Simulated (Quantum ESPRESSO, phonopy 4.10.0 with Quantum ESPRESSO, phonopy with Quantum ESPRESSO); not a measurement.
## RbH: heat capacity C_V against temperature, fitted and tested on a withheld row

The database entry behind the starting cell differs from later determinations by our own check (0.1 to 0.3 % short, probably kX units), so it need not match the best structure at ambient conditions.

System: RbH, 1 Rb and 1 H in the cell, space group Fm-3m. Cell as run: a = 4.091, b = 4.091, c = 4.091 Å, angles 60.0, 60.0, 60.0°, 2 atoms.

Method: DFT LDA, scalar-relativistic, plane waves, PseudoDojo norm-conserving pseudopotentials (phonopy 4.10.0 with Quantum ESPRESSO 7.5). Settings shared by all rows: cutoff 74 Ry, 3×3×3 k-mesh, fixed occupations, 2×2×2 supercell, displacement 0.03 Å, n displaced cells 2, LO-TO term on. These are harmonic frequencies at zero temperature: anharmonic shifts and linewidths and thermal expansion are left out. The q mesh stands for a supercell only 8.2 Å across, so branches between the solved wavevectors are rough.

Harmonic thermodynamic functions per atom, summed over the density of states scaled to three modes an atom; melting is ignored.

The table, with one value held back:

```
temperature (K)  heat capacity C_V (J/mol-atom/K)
              0                              0.00
             50                              9.37
            100                             11.79
            200                             15.60
            300                             19.00
            400                             21.05
            500                             22.25
            600                             22.99
            700                             23.47
            800                             23.79
            900                             24.02
           1000                                 ?
```

Q: Choose a law, fit it, and give the withheld heat capacity C_V (temperature = 1000 K).

**Law.** At high temperature the harmonic heat capacity approaches 3R as C_V = 3R (1 − Θ²/20T²), a straight line in 1/T², with Θ the second-moment Debye temperature. Only rows above 0.85 × 3R are used. In symbols, C_V = c0 + c1 (10⁴/T²), with heat capacity C_V in J/mol-atom/K.

**Fit.** Least squares on 5 rows: the means are 0.0232314 for 10⁴/T² and 23.304 for the value; the sums about the means are Sxx = 4.8618e-4 and Sxy = -0.0310611. So c1 = Sxy/Sxx = -63.8882 and c0 = 23.304 − c1 × 0.0232314 = 24.7882.

```csv
temperature (K),10⁴/T²,computed,fit,computed − fit
500,0.04,22.25,22.233,0.017
600,0.027778,22.99,23.014,-0.024
700,0.020408,23.47,23.484,-0.014
800,0.015625,23.79,23.790,0.000
900,0.012346,24.02,23.999,0.021
```

The intercept, 24.79, stands against 3R = 24.94 J/(mol K). From the slope, Θ = √(−20 × 10⁴ c1 / c0) = 718 K. The 1/T⁴ term that the line leaves out flattens the slope, so this Θ is somewhat low.

**Prediction.** At temperature = 1000 K, 10⁴/T² = 0.01, so the law predicts 24.149 J/mol-atom/K. The computed value is 24.19 J/mol-atom/K, 0.041 above the prediction (0.2 % of it). The row lies beyond the fitted rows, so this is an extrapolation. The miss is 2.4 times the rms residual of the fit, 0.017.

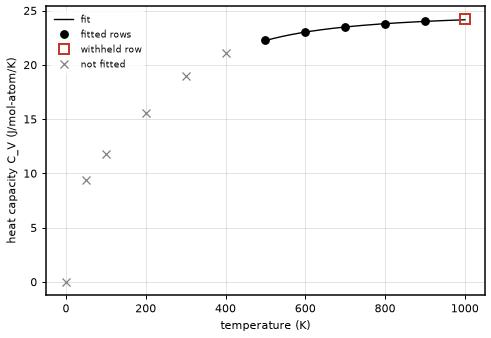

The rows, the fitted law and the withheld row.

[Host names and launcher messages were left out of these logs when they were recorded.]

[Logs are printed without paths, hosts, clocks, repeated set-up lines and the standing remarks that a program may print on its own settings, such as how far it seeks lower states.]

[Hosts, paths, dates, database ids (printed as entryN), source tags and the programs' standing remarks are cut or masked in the printed files.]
